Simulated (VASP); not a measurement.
# TlCl: electron bands, by element

TlCl (space group Fm3̄m, No. 225), with a = 6.439 Å. Calculated in VASP with the LDA functional (10 × 10 × 10 k-points). The size of the dots shows how much of each state lies on each element, as shares of the weight projected on atoms.

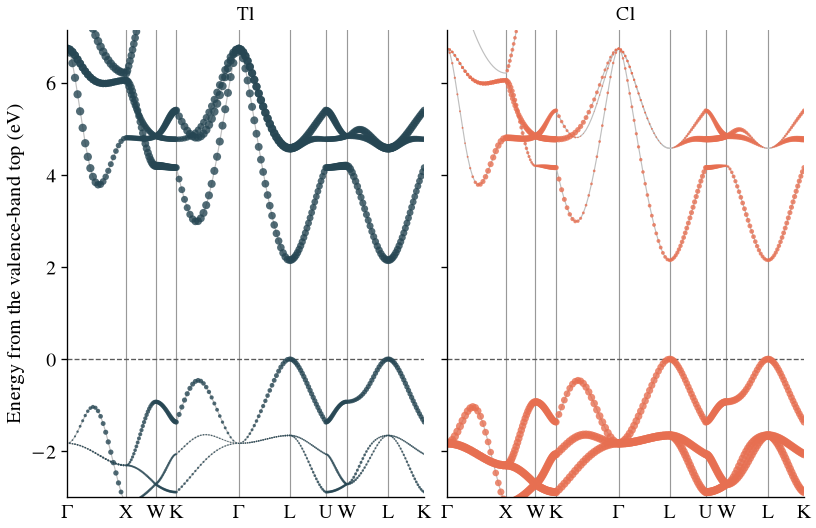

At the valence-band top, at L, 63 % of the weight lies on Cl and 37 % on Tl. At the conduction-band bottom, at L, 81 % of the weight lies on Tl and 19 % on Cl. Both band edges lie at L on this path. The gap is 2.14 eV and direct on this path, to within 0.01 eV. LDA as a rule gives too small a gap, so the measured one is probably larger. The run leaves out spin–orbit coupling, which for Tl splits and shifts bands noticeably. This is not the usual form of TlCl, which has the space group Pm3̄m.

Cost of the run (VASP, SCF and bands, LDA, TlCl, 2 atoms, k-mesh 10×10×10, cutoff 400 eV): 36 s of wall time on 4 MPI ranks of Intel Xeon 6975P-C (Granite Rapids), shared host.
